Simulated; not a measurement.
# Birefringence of BN

BN, hexagonal, space group P6₃/mmc (No. 194); a = 2.498 Å and c = 6.636 Å. The run used PBE, for independent particles, on a mesh of 12 × 12 × 4 k-points.

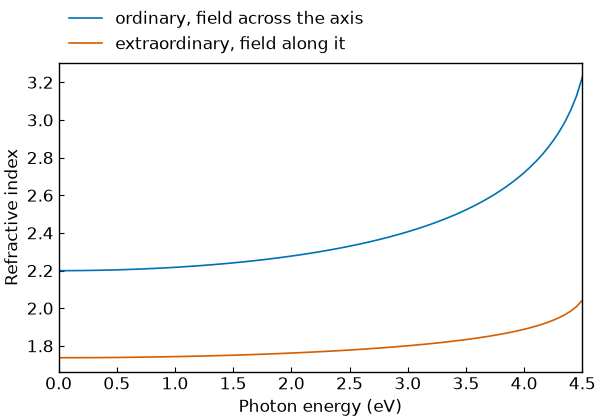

```
photon energy (eV)  ordinary  extraordinary  difference
                 0     2.199          1.737      −0.462
                 1     2.217          1.743      −0.474
                 2     2.277          1.762      −0.515
                 3     2.406          1.800      −0.606
                 4     2.720          1.888      −0.832
```

In this calculation the crystal is optically negative below the gap: light polarised along the optic axis sees the lower index, and the difference far below the gap is −0.462. At 4.5 eV, just below the smallest vertical gap on the mesh of 4.66 eV, it is −1.185. The run leaves out local fields, which act differently on the two directions, so the difference may come out otherwise with them.

Weak waves in the curves can still stem from the k-mesh. Excitons, which would raise the index near the gap, are left out. The smallest gap of all, 4.35 eV on the mesh, is indirect; the weak absorption that sets in there needs phonons and is missing here. PBE as a rule gives too small a gap, and with it too large a refractive index.

Cost of the run (SCF and optical response, PBE, BN, 4 atoms, k-mesh 11×11×4, cutoff 420 eV, dense mesh 12×12×4): 24 s of wall time on 4 threads of Intel Xeon at 2.50GHz (Skylake/Cascade Lake), shared host.
